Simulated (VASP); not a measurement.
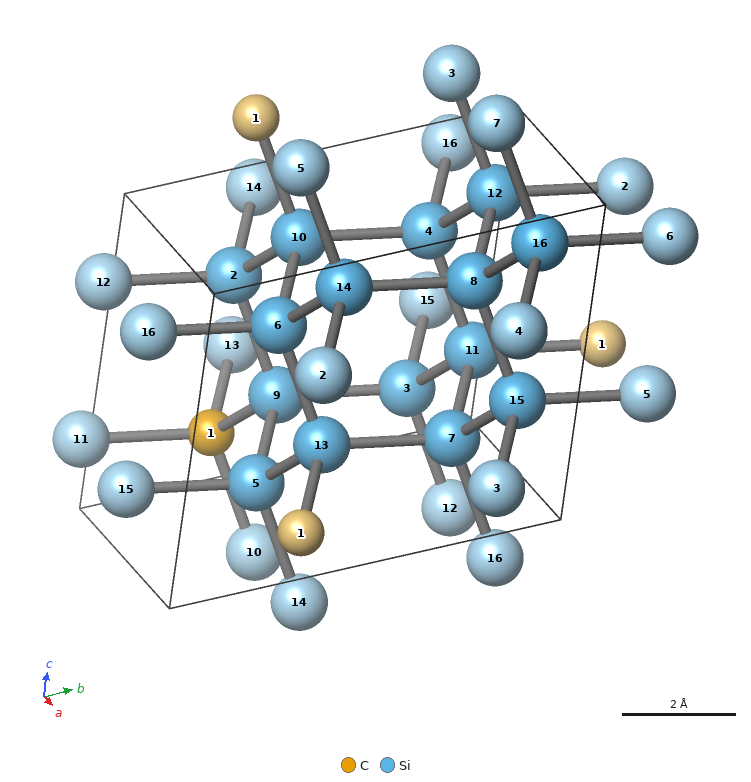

Figure 1. The input geometry (ball-and-stick view of the cell of the calculation, seen slightly off an axis; neighbours outside the cell are drawn fainter; atoms are numbered from 1 in the order of the input). Near neighbours in the crystal (not all of them lie inside the picture): C has 4 Si at 2.36 Å; Si has 4 Si at 2.36 Å; Si has 1 C at 2.36 Å and 3 Si at 2.36 Å.

## Run report: Si$_{15}$C, single-point calculation

The run: single-point calculation of Si$_{15}$C (defect cell, 16 atoms in the cell). Method and program: Kohn-Sham DFT of a periodic cell, PBE, VASP PAW PBE potentials, recommended, no spin polarisation (VASP 6.6.1).

The structure derives from a Materials Project entry. It belongs to a series of runs on one base structure; here: grid = ENCUT=600 dk=0.45 cell=2x2x2 ISMEAR=0 SIGMA=0.05 LREAL=Auto EDIFF=1e-06.

INCAR:
```
SYSTEM = Si15C
ALGO = Fast
EDIFF = 1E-6
ENCUT = 600
GGA = PE
ISIF = 2
ISMEAR = 0
LASPH = .TRUE.
LCHARG = .FALSE.
LREAL = Auto
LWAVE = .FALSE.
NBANDS = 40
NELM = 120
PREC = Accurate
SIGMA = 0.05
```

KPOINTS:
```
k-points
0
G
  3 3 3
  0 0 0
```

POSCAR:
```
Si15C
1.0
    0.0000000000      5.4437023730      5.4437023730
    5.4437023730      0.0000000000      5.4437023730
    5.4437023730      5.4437023730      0.0000000000
C Si
1 15
Direct
    0.2500000000      0.2500000000      0.2500000000
    0.2500000000      0.2500000000      0.7500000000
    0.2500000000      0.7500000000      0.2500000000
    0.2500000000      0.7500000000      0.7500000000
    0.7500000000      0.2500000000      0.2500000000
    0.7500000000      0.2500000000      0.7500000000
    0.7500000000      0.7500000000      0.2500000000
    0.7500000000      0.7500000000      0.7500000000
    0.3750000000      0.3750000000      0.3750000000
    0.3750000000      0.3750000000      0.8750000000
    0.3750000000      0.8750000000      0.3750000000
    0.3750000000      0.8750000000      0.8750000000
    0.8750000000      0.3750000000      0.3750000000
    0.8750000000      0.3750000000      0.8750000000
    0.8750000000      0.8750000000      0.3750000000
    0.8750000000      0.8750000000      0.8750000000
```

Command:
```bash
cat potpaw_PBE.64/C/POTCAR potpaw_PBE.64/Si/POTCAR > POTCAR
mpirun -np 1 vasp_std > vasp.out
```

OSZICAR:
```
N       E                     dE             d eps       ncg     rms          rms(c)
DAV:   1     0.197376221257E+03    0.19738E+03   -0.27216E+04   320   0.150E+03
DAV:   2    -0.683239996309E+02   -0.26570E+03   -0.25426E+03   392   0.193E+02
DAV:   3    -0.881103576045E+02   -0.19786E+02   -0.18841E+02   408   0.468E+01
DAV:   4    -0.887698421440E+02   -0.65948E+00   -0.65669E+00   424   0.977E+00
DAV:   5    -0.887829737328E+02   -0.13132E-01   -0.13123E-01   416   0.154E+00    0.135E+01
RMM:   6    -0.875000433215E+02    0.12829E+01   -0.43531E+00   356   0.451E+00    0.808E+00
RMM:   7    -0.871024193028E+02    0.39762E+00   -0.71733E-01   335   0.288E+00    0.359E+00
RMM:   8    -0.870742594067E+02    0.28160E-01   -0.41347E-01   357   0.221E+00    0.485E-01
RMM:   9    -0.870795383098E+02   -0.52789E-02   -0.14729E-01   371   0.119E+00    0.368E-01
RMM:  10    -0.870758821319E+02    0.36562E-02   -0.18734E-02   378   0.563E-01    0.214E-01
RMM:  11    -0.870772893535E+02   -0.14072E-02   -0.21562E-02   386   0.371E-01    0.156E-01
RMM:  12    -0.870764305627E+02    0.85879E-03   -0.38575E-03   376   0.210E-01    0.348E-02
RMM:  13    -0.870765513913E+02   -0.12083E-03   -0.14059E-03   432   0.116E-01    0.304E-02
RMM:  14    -0.870765723888E+02   -0.20998E-04   -0.17100E-04   431   0.419E-02    0.247E-02
RMM:  15    -0.870765486464E+02    0.23742E-04   -0.99092E-05   382   0.253E-02    0.147E-02
RMM:  16    -0.870765505720E+02   -0.19256E-05   -0.25373E-05   369   0.147E-02    0.373E-03
RMM:  17    -0.870765503495E+02    0.22248E-06   -0.12512E-06   246   0.516E-03
   1 F= -.87076550E+02 E0= -.87075122E+02  d E =-.285671E-02
```

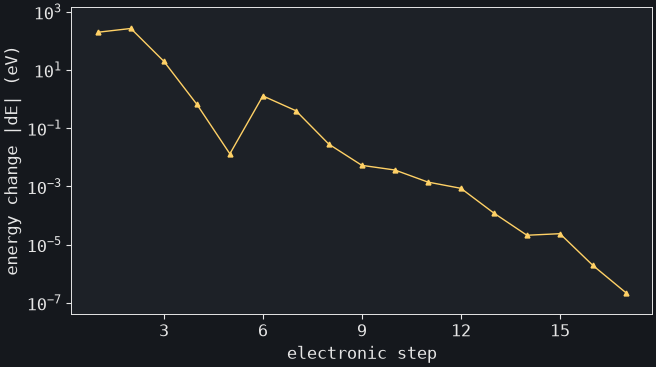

Figure 2. Convergence of the self-consistent field: energy change |dE| against the electronic step. It takes 17 electronic steps. The density is held fixed in the first few steps, and dE rises again when its update begins.

Parts of OUTCAR:
```
SYSTEM = Si15C
   EDIFF = 1E-6
   ENCUT = 600
   GGA = PE
   ISIF = 2
   ISMEAR = 0
   LASPH = .TRUE.
   LREAL = Auto
   NELM = 120
   PREC = Accurate

 Found      4 irreducible k-points:

 Following reciprocal coordinates:
            Coordinates               Weight
  0.000000  0.000000  0.000000      1.000000
  0.333333  0.000000  0.000000      8.000000
  0.333333  0.333333  0.000000      6.000000
 -0.333333  0.333333  0.000000     12.000000
   k-points           NKPTS =      4   k-points in BZ     NKDIM =      4   number of bands    NBANDS=     40
   number of dos      NEDOS =    301   number of ions     NIONS =     16
   total plane-waves  NPLWV = 262144
   dimension x,y,z NGX =    64 NGY =   64 NGZ =   64
   dimension x,y,z NGXF=   128 NGYF=  128 NGZF=  128
   ions per type =               1  15
   NGX,Y,Z   is equivalent  to a cutoff of  13.82, 13.82, 13.82 a.u.
   NGXF,Y,Z  is equivalent  to a cutoff of  27.64, 27.64, 27.64 a.u.
 SYSTEM =  Si15C
   PREC   = accura    normal or accurate (medium, high low for compatibility)
   ISTART =      0    job   : 0-new  1-cont  2-samecut
   ICHARG =      2    charge: 1-file 2-atom 10-const
   ISPIN  =      1    spin polarized calculation?
   LNONCOLLINEAR =      F non collinear calculations
   LSORBIT =      F    spin-orbit coupling
   LASPH  =      T    aspherical Exc in radial PAW
   ENCUT  =  600.0 eV  44.10 Ry    6.64 a.u.  15.38 15.38 15.38*2*pi/ulx,y,z
   NELM   =    120;   NELMIN=  2; NELMDL= -5     # of ELM steps
   EDIFF  = 0.1E-05   stopping-criterion for ELM
   LREAL  =      T    real-space projection
   EDIFFG = 0.1E-04   stopping-criterion for IOM
   NSW    =      0    number of steps for IOM
   IBRION =     -1    ionic relax: 0-MD 1-quasi-New 2-CG
   NFREE  =      0    steps in history (QN), initial steepest desc. (CG)
   ISIF   =      2    stress and relaxation
   ISYM   =      2    0-nonsym 1-usesym 2-fastsym
   POTIM  = 0.5000    time-step for ionic-motion
   TEBEG  =    0.0;   TEEND  =   0.0 temperature during run
   PSTRESS=    0.0 pullay stress
   NELECT =      64.0000    total number of electrons
   NUPDOWN=      -1.0000    fix difference up-down
   EMIN   =  10.00;   EMAX   =-10.00  energy-range for DOS
   EFERMI =   0.00;   METHOD = LEGACY
   ISMEAR =     0;   SIGMA  =   0.05  broadening in eV -4-tet -1-fermi 0-gaus
   EFERMI_NEDOS =   21; number of points for ismear=-14 and -15
   IALGO  =     68    algorithm
   IMIX   =      4    mixing-type and parameters
     AMIX     =   0.40;   BMIX     =  1.00
     AMIX_MAG =   1.60;   BMIX_MAG =  1.00
  volume/ion in A,a.u.               =      20.16       136.08
  Fermi-wavevector in a.u.,A,eV,Ry     =   0.954766  1.804247 12.402783  0.911579
  Thomas-Fermi vector in A             =   2.083543
   LORBIT       =      0    0 simple, 1 ext, 2 COOP (PROOUT), +10 PAW based schemes
   GGA     = PE    functional components
   LHFCALC =     F    Hartree Fock is set to
   AEXX    =    0.0000 exact exchange contribution
   IVDW    =     0    specifies the selected vdW correction
   LEPSILON=     F    determine dielectric tensor
   LRPA    =     F    only Hartree local field effects (RPA)
 non-spin polarized calculation
 RMM-DIIS sequential band-by-band and
 Gauss-broadening in eV      SIGMA  =   0.05
  energy-cutoff  :      600.00
  volume of cell :      322.64
 maximum number of plane-waves:     10849
 NGX is ok and might be reduce to    64
   NGX = 31   NGY = 31   NGZ = 31

 number of electron      63.9999997 magnetization

 Free energy of the ion-electron system (eV)
  ---------------------------------------------------
  ext. energy  EPLUGINS =         0.00000000
  ---------------------------------------------------
  free energy    TOTEN  =       -87.07655035 eV

  energy without entropy =      -87.07369364  energy(sigma->0) =      -87.07512199

 E-fermi :   5.3154     XC(G=0):  -9.2896     alpha+bet :-11.4615

 val. band max:        5.3002067267   @ k =   0.0000   0.0000   0.0000
 cond. band min:       5.9501923810   @ k =   0.3333   0.0000   0.0000
 fundamental gap:      0.6499856543
 Fermi energy:         5.3154352135

 k-point     1 :       0.0000    0.0000    0.0000
  band No.  band energies     occupation
      1      -6.4970      2.00000
      2      -4.4724      2.00000
      3      -4.2019      2.00000
      4      -4.2019      2.00000
      5      -4.2019      2.00000
      6      -2.9984      2.00000
      7      -2.4158      2.00000
      8      -2.4158      2.00000
      9      -2.3374      2.00000
     10      -2.3374      2.00000
     11      -2.3374      2.00000
     12      -1.7200      2.00000
     13      -1.4030      2.00000
     14      -1.4030      2.00000
     15      -1.4030      2.00000
     16       2.5539      2.00000
     17       2.5539      2.00000
     18       2.5539      2.00000
     19       2.6525      2.00000
     20       2.6525      2.00000
     21       2.6525      2.00000
     22       4.1716      2.00000
     23       4.1716      2.00000
     24       4.1717      2.00000
     25       4.1717      2.00000
     26       4.1717      2.00000
     27       4.1886      2.00000
     28       4.1886      2.00000
     29       4.1886      2.00000
     30       5.0428      2.00000
     31       5.3002      1.33333
     32       5.3002      1.33333
     33       5.3002      1.33333
     34       6.2538      0.00000
     35       6.2538      0.00000
     36       6.2538      0.00000
     37       6.3091      0.00000
     38       6.3091      0.00000
     39       6.3816      0.00000
     40       7.0455      0.00000

 k-point     2 :       0.3333    0.0000    0.0000
  band No.  band energies     occupation
      1      -6.1457      2.00000
      2      -5.1692      2.00000
      3      -4.2860      2.00000
      4      -4.0371      2.00000
      5      -4.0371      2.00000
      6      -3.6499      2.00000
      7      -3.4473      2.00000
      8      -3.4473      2.00000
      9      -1.7048      2.00000
     10      -1.1930      2.00000
     11      -1.1930      2.00000
     12      -1.1894      2.00000
     13      -0.9903      2.00000
     14      -0.9903      2.00000
     15       0.0805      2.00000
     16       1.8336      2.00000
     17       1.8336      2.00000
     18       1.8792      2.00000
     19       2.6503      2.00000
     20       2.6503      2.00000
     21       2.6696      2.00000
     22       2.8487      2.00000
     23       2.9146      2.00000
     24       2.9146      2.00000
     25       2.9791      2.00000
     26       3.6194      2.00000
     27       3.6523      2.00000
     28       3.6523      2.00000
     29       4.3692      2.00000
     30       4.3692      2.00000
     31       4.8956      2.00000
     32       4.8956      2.00000
     33       5.9502      0.00000
     34       6.6122      0.00000
     35       6.6122      0.00000
     36       6.7875      0.00000
     37       7.2528      0.00000
     38       7.6113      0.00000
     39       7.6165      0.00000
     40       7.6174      0.00000

 k-point     3 :       0.3333    0.3333    0.0000
  band No.  band energies     occupation
      1      -6.0261      2.00000
      2      -4.6987      2.00000
      3      -4.5746      2.00000
      4      -4.4379      2.00000
      5      -4.4087      2.00000
      6      -4.4087      2.00000
      7      -2.7548      2.00000
      8      -2.3057      2.00000
      9      -2.2123      2.00000
     10      -2.2123      2.00000
     11      -0.9219      2.00000
     12      -0.5228      2.00000
     13      -0.4934      2.00000
     14      -0.4934      2.00000
     15       0.2958      2.00000
     16       1.8228      2.00000
     17       1.8406      2.00000
     18       1.8406      2.00000
     19       1.8564      2.00000
     20       2.3400      2.00000
     21       2.4415      2.00000
     22       2.4415      2.00000
     23       2.4490      2.00000
     24       3.0284      2.00000
     25       3.0284      2.00000
     26       3.2429      2.00000
     27       4.0609      2.00000
     28       4.0847      2.00000
     29       4.0847      2.00000
     30       4.1286      2.00000
     31       4.2097      2.00000
     32       4.2097      2.00000
     33       6.0413      0.00000
     34       6.9769      0.00000
     35       7.0833      0.00000
     36       7.4651      0.00000
     37       7.8192      0.00000
     38       7.8200      0.00000
     39       7.8866      0.00000
     40       8.2368      0.00000

 k-point     4 :      -0.3333    0.3333    0.0000
  band No.  band energies     occupation
      1      -5.5764      2.00000
      2      -5.2563      2.00000
      3      -5.2221      2.00000
      4      -4.3712      2.00000
      5      -4.2227      2.00000
      6      -3.5386      2.00000
      7      -3.2584      2.00000
      8      -3.2325      2.00000
      9      -1.7939      2.00000
     10      -1.3615      2.00000
     11      -1.2861      2.00000
     12      -0.4624      2.00000
     13      -0.1629      2.00000
     14       0.7710      2.00000
     15       0.9808      2.00000
     16       1.0928      2.00000
     17       1.4420      2.00000
     18       1.5243      2.00000
     19       1.7276      2.00000
     20       1.9285      2.00000
     21       1.9592      2.00000
     22       2.6934      2.00000
     23       2.7099      2.00000
     24       3.0252      2.00000
     25       3.1155      2.00000
     26       3.1631      2.00000
     27       3.3139      2.00000
     28       3.4187      2.00000
     29       3.4724      2.00000
     30       3.6529      2.00000
     31       3.7022      2.00000
     32       4.7806      2.00000
     33       6.8215      0.00000
     34       7.1442      0.00000
     35       7.2966      0.00000
     36       7.9738      0.00000
     37       8.2468      0.00000
     38       8.3220      0.00000
     39       8.3638      0.00000
     40       8.7959      0.00000

------------------------ aborting loop because EDIFF is reached ----------------------------------------

  FORCE on cell =-STRESS in cart. coord.  units (eV):
  Direction    XX          YY          ZZ          XY          YZ          ZX
  --------------------------------------------------------------------------------------
  -------------------------------------------------------------------------------------
  Total       -6.1949069     -6.1949069     -6.1949069     -0.0000000     -0.0000000      0.0000000
  in kB      -30.7632529    -30.7632529    -30.7632529     -0.0000000     -0.0000000      0.0000000
  external PRESSURE =     -30.7632529 kB  Pullay stress =       0.0000000 kB

 VOLUME and BASIS-vectors are now :
 -----------------------------------------------------------------------------
  energy-cutoff  :      600.00
  volume of cell :      322.64
      direct lattice vectors                 reciprocal lattice vectors
     0.000000000  5.443702373  5.443702373    -0.091849254  0.091849254  0.091849254
     5.443702373  0.000000000  5.443702373     0.091849254 -0.091849254  0.091849254
     5.443702373  5.443702373  0.000000000     0.091849254  0.091849254 -0.091849254

 POSITION                                       TOTAL-FORCE (eV/Angst)
 -----------------------------------------------------------------------------------
      2.72185      2.72185      2.72185         0.000000      0.000000      0.000000
      5.44370      5.44370      2.72185         0.000000      0.000000     -0.073058
      5.44370      2.72185      5.44370         0.000000     -0.073058      0.000000
      8.16555      5.44370      5.44370         0.073058      0.000000      0.000000
      2.72185      5.44370      5.44370        -0.073058      0.000000      0.000000
      5.44370      8.16555      5.44370         0.000000      0.073058      0.000000
      5.44370      5.44370      8.16555         0.000000      0.000000      0.073058
      8.16555      8.16555      8.16555         0.000000      0.000000      0.000000
      4.08278      4.08278      4.08278        -1.263492     -1.263492     -1.263492
      6.80463      6.80463      4.08278         1.263492      1.263492     -1.263492
      6.80463      4.08278      6.80463         1.263492     -1.263492      1.263492
      9.52648      6.80463      6.80463         0.005668     -0.005668     -0.005668
      4.08278      6.80463      6.80463        -1.263492      1.263492      1.263492
      6.80463      9.52648      6.80463        -0.005668      0.005668     -0.005668
      6.80463      6.80463      9.52648        -0.005668     -0.005668      0.005668
      9.52648      9.52648      9.52648         0.005668      0.005668      0.005668
 -----------------------------------------------------------------------------------
    total drift:                               -0.000000     -0.000000     -0.000000

  FREE ENERGIE OF THE ION-ELECTRON SYSTEM (eV)
  ---------------------------------------------------
  free  energy   TOTEN  =       -87.0765503495 eV

  energy  without entropy=      -87.0736936399  energy(sigma->0) =      -87.07512199
```

CONTCAR:
```
Si15C
   1.00000000000000
     0.0000000000000000    5.4437023729999998    5.4437023729999998
     5.4437023729999998    0.0000000000000000    5.4437023729999998
     5.4437023729999998    5.4437023729999998    0.0000000000000000
  C               Si
     1    15
Direct
     0.2500000000000000    0.2500000000000000    0.2500000000000000
     0.2500000000000000    0.2500000000000000    0.7500000000000000
     0.2500000000000000    0.7500000000000000    0.2500000000000000
     0.2500000000000000    0.7500000000000000    0.7500000000000000
     0.7500000000000000    0.2500000000000000    0.2500000000000000
     0.7500000000000000    0.2500000000000000    0.7500000000000000
     0.7500000000000000    0.7500000000000000    0.2500000000000000
     0.7500000000000000    0.7500000000000000    0.7500000000000000
     0.3750000000000000    0.3750000000000000    0.3750000000000000
     0.3750000000000000    0.3750000000000000    0.8750000000000000
     0.3750000000000000    0.8750000000000000    0.3750000000000000
     0.3750000000000000    0.8750000000000000    0.8750000000000000
     0.8750000000000000    0.3750000000000000    0.3750000000000000
     0.8750000000000000    0.3750000000000000    0.8750000000000000
     0.8750000000000000    0.8750000000000000    0.3750000000000000
     0.8750000000000000    0.8750000000000000    0.8750000000000000

  0.00000000E+00  0.00000000E+00  0.00000000E+00
  0.00000000E+00  0.00000000E+00  0.00000000E+00
  0.00000000E+00  0.00000000E+00  0.00000000E+00
  0.00000000E+00  0.00000000E+00  0.00000000E+00
  0.00000000E+00  0.00000000E+00  0.00000000E+00
  0.00000000E+00  0.00000000E+00  0.00000000E+00
  0.00000000E+00  0.00000000E+00  0.00000000E+00
  0.00000000E+00  0.00000000E+00  0.00000000E+00
  0.00000000E+00  0.00000000E+00  0.00000000E+00
  0.00000000E+00  0.00000000E+00  0.00000000E+00
  0.00000000E+00  0.00000000E+00  0.00000000E+00
  0.00000000E+00  0.00000000E+00  0.00000000E+00
  0.00000000E+00  0.00000000E+00  0.00000000E+00
  0.00000000E+00  0.00000000E+00  0.00000000E+00
  0.00000000E+00  0.00000000E+00  0.00000000E+00
  0.00000000E+00  0.00000000E+00  0.00000000E+00
```

Key numbers:

```json
{"quantity": "outcome", "value": "converged"}
{"quantity": "electrons treated", "value": "64"}
{"quantity": "free energy", "value": "−87.0766 eV"}
{"quantity": "Fermi energy", "value": "5.315 eV"}
{"quantity": "gap on the k-point mesh", "value": "none (metallic)"}
{"quantity": "pressure", "value": "−3.08 GPa"}
{"quantity": "largest force (length of the vector)", "value": "2.188 eV/Å"}
{"quantity": "hardware", "value": "1 thread of AMD EPYC (Zen 3), 1656 GiB of memory available, shared host"}
{"quantity": "wall time", "value": "3 min"}
{"quantity": "peak memory", "value": "0.51 GiB"}
```

Notes:

Settings chosen away from the usual ones: grid = ENCUT=600 dk=0.45 cell=2x2x2 ISMEAR=0 SIGMA=0.05 LREAL=Auto EDIFF=1e-06. The settings depart from the standard set-up of this series, which can bear on the numbers.
